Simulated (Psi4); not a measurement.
**CCl3F (trichlorofluoromethane): CAM-B3LYP/6-31G(d) (spherical functions)**

Aim: the energy change on altering one bond length of CCl3F (trichlorofluoromethane) at CAM-B3LYP/6-31G* (spherical functions), from 2 runs. 

Program for the calculation: Psi4 1.11.

**Measured values to compare with.**

NIST CCCBDB quotes, for the gas: dipole moment 0.45 D.

The runs below are set against these values where they give the same quantity.

## (1) The system as given

The species is CCl3F (5 atoms), meant as a singlet with charge 0. SMILES: `FC(Cl)(Cl)Cl`. The shape is that of a PBE0-D4/def2-TZVP optimisation.

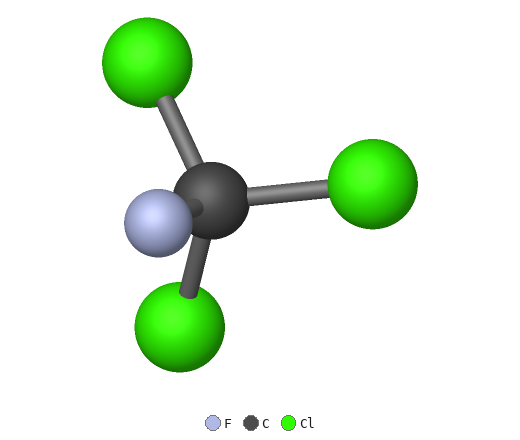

The structure, seen from a chosen angle (fluorine light blue, carbon dark grey, chlorine green).

## (2) Energy and gradient at CAM-B3LYP/6-31G(d) (spherical functions)

Input file calc.inp:

```
memory 2200 mb

molecule mol {
  0 1
  F      0.911880    -0.820730     0.677360
  C      0.044670    -0.040210     0.033190
  Cl    -1.384510     0.157610     1.040990
  Cl    -0.379970    -0.814480    -1.489160
  Cl     0.807920     1.517810    -0.262390
  symmetry c1
}

set {
  basis                6-31G*
  puream               true
  e_convergence        1e-09
  d_convergence        1e-08
  scf_type             pk
  dft_radial_points    99
  dft_spherical_points 590
}

gradient('cam-b3lyp')
```

Started as:

```
$ psi4 -i calc.inp -o calc.out -n 1
```

calc.out:

```text
[...]
  Running in c1 symmetry.
[...]
  Nuclear repulsion =  368.460948749158433
[...]
  Multiplicity = 1
[...]
  Nalpha       = 33
  Nbeta        = 33
[...]
    Number of basis functions: 82
[...]
   @RKS iter   1: -1518.36074807193950    1.19637e-01   5.43643e-03 DIIS/ADIIS
[...]
   @RKS iter  11: -1518.45019755188832   -1.36424e-12   3.50171e-09 DIIS
[...]
    Orbital Energies [Eh]
    ---------------------
    Doubly Occupied:
       1A   -101.634187     2A   -101.634186     3A   -101.634159
       4A    -24.827220     5A    -10.525113     6A     -9.568780
       7A     -9.568779     8A     -9.568699     9A     -7.333757
      10A     -7.333730    11A     -7.333729    12A     -7.322422
      13A     -7.322421    14A     -7.322407    15A     -7.322297
      16A     -7.322293    17A     -7.322292    18A     -1.368615
      19A     -1.040424    20A     -0.946808    21A     -0.946806
      22A     -0.742526    23A     -0.632322    24A     -0.620491
      25A     -0.620491    26A     -0.498218    27A     -0.498218
      28A     -0.443341    29A     -0.429903    30A     -0.429902
      31A     -0.399279    32A     -0.399278    33A     -0.384491
[...]
  @RKS Final Energy: -1518.45019755188832
   => Energetics <=
    Nuclear Repulsion Energy =            368.4609487491584332
    One-Electron Energy =               -2830.1574286399591074
    Two-Electron Energy =                1019.9994997700755448
    DFT Exchange-Correlation Energy =     -76.7532174311631934
    Empirical Dispersion Energy =           0.0000000000000000
    VV10 Nonlocal Energy =                  0.0000000000000000
    Total Energy =                      -1518.4501975518883228
[...]
 Multipole Moments:
 ------------------------------------------------------------------------------------
     Multipole            Electronic (a.u.)      Nuclear  (a.u.)        Total (a.u.)
 ------------------------------------------------------------------------------------
 L = 1.  Multiply by 2.5417464519 to convert [e a0] to [Debye]
 Dipole X            :          0.3470474           -0.4077951           -0.0607477
 Dipole Y            :         -0.3123568            0.3670308            0.0546740
 Dipole Z            :          0.2578106           -0.3029148           -0.0451042
 Magnitude           :                                                    0.0933484
[...]
  -Total Gradient:
     Atom            X                  Y                   Z
    ------   -----------------  -----------------  -----------------
       1       -0.001328644865     0.001198219560    -0.000991827632
       2       -0.000447004655     0.000400552201    -0.000322802573
       3        0.005021085188     0.000007942321    -0.004871604715
       4        0.000843997502     0.004049017261     0.005644311977
       5       -0.004093628376    -0.005650079566     0.000544811436
[...]
```

It took 47 s on 1 thread of Intel Xeon at 2.50GHz (Skylake/Cascade Lake), shared host; peak memory 0.85 GiB.

## (3) The distorted shape, same level

Input file job.in:

```
memory 2.2 GB

molecule {
  0 1
  F      1.041987    -0.937831     0.774004
  C      0.044670    -0.040210     0.033190
  Cl    -1.384510     0.157610     1.040990
  Cl    -0.379970    -0.814480    -1.489160
  Cl     0.807920     1.517810    -0.262390
  symmetry c1
  no_reorient
  no_com
}

set reference rks
set puream true
set e_convergence 1e-09
set d_convergence 1e-08
set scf_type pk
set dft_radial_points 99
set dft_spherical_points 590

e = gradient("cam-b3lyp/6-31G*")
print_variables()
```

Started as:

```
$ psi4 -n 1 job.in job.out
```

job.out (excerpt; [...] marks lines left out):

```text
[...]
  Running in c1 symmetry.
[...]
  Nuclear repulsion =  360.150250501988182
[...]
  Multiplicity = 1
[...]
  Nalpha       = 33
  Nbeta        = 33
[...]
    Number of basis functions: 82
[...]
   @RKS iter   1: -1518.32315786942604   -1.10686e-01   6.00367e-03 DIIS/ADIIS
[...]
   @RKS iter  11: -1518.43032943871071   -1.13687e-12   3.08357e-09 DIIS
[...]
  @RKS Final Energy: -1518.43032943871071
   => Energetics <=
    Nuclear Repulsion Energy =            360.1502505019881824
    One-Electron Energy =               -2813.7465343902467794
    Two-Electron Energy =                1011.8491059886256380
    DFT Exchange-Correlation Energy =     -76.6831515390776559
    Empirical Dispersion Energy =           0.0000000000000000
    VV10 Nonlocal Energy =                  0.0000000000000000
    Total Energy =                      -1518.4303294387109418
[...]
 Multipole Moments:
 ------------------------------------------------------------------------------------
     Multipole            Electronic (a.u.)      Nuclear  (a.u.)        Total (a.u.)
 ------------------------------------------------------------------------------------
 L = 1.  Multiply by 2.5417464519 to convert [e a0] to [Debye]
 Dipole X            :         12.2106831          -12.5017043           -0.2910212
 Dipole Y            :        -10.9899553           11.2518848            0.2619294
 Dipole Z            :          9.0706082           -9.2867642           -0.2161561
 Magnitude           :                                                    0.4472402
[...]
  -Total Gradient:
     Atom            X                  Y                   Z
    ------   -----------------  -----------------  -----------------
       1        0.056890196415    -0.051201611881     0.042255686508
       2       -0.038886257650     0.034996855588    -0.028875131253
       3       -0.007452061680     0.005229196869    -0.002720250645
       4       -0.006086975874     0.003907049298    -0.006162571051
       5       -0.004471099853     0.007075144194    -0.004494091065
[...]
```

Wall time 47 s (1 thread of Intel Xeon at 2.50GHz (Skylake/Cascade Lake), shared host); peak memory 0.85 GiB.

## (4) What came out

At CAM-B3LYP/6-31G* (spherical functions):

```
                                                         quantity           value
                                        first shape: total energy  -1518.45020 Eh
                                       first shape: dipole moment          0.24 D
                                         first shape: HOMO energy       -10.46 eV
                                         first shape: LUMO energy         0.10 eV
                                       first shape: HOMO–LUMO gap        10.56 eV
                            first shape: largest force on an atom      0.360 eV/Å
                                    distorted shape: total energy  -1518.43033 Eh
                                   distorted shape: dipole moment          1.14 D
                                     distorted shape: HOMO energy       -10.64 eV
                                     distorted shape: LUMO energy        -0.13 eV
                                   distorted shape: HOMO–LUMO gap        10.50 eV
                        distorted shape: largest force on an atom      4.496 eV/Å
energy change with the F1–C2 bond stretched from 1.333 to 1.533 Å        0.541 eV
```

In words: With the F1–C2 bond stretched from 1.333 to 1.533 Å the energy rises by 0.54 eV (52.2 kJ/mol). The first shape isn't relaxed at this level, so the change isn't measured from a minimum. The largest force (first shape) is 0.36 eV/Å: the shape isn't a stationary point for this species at this level. Experiment gives 0.45 D for the dipole moment (NIST CCCBDB), so the computed value is 0.21 D (47 %) too low.
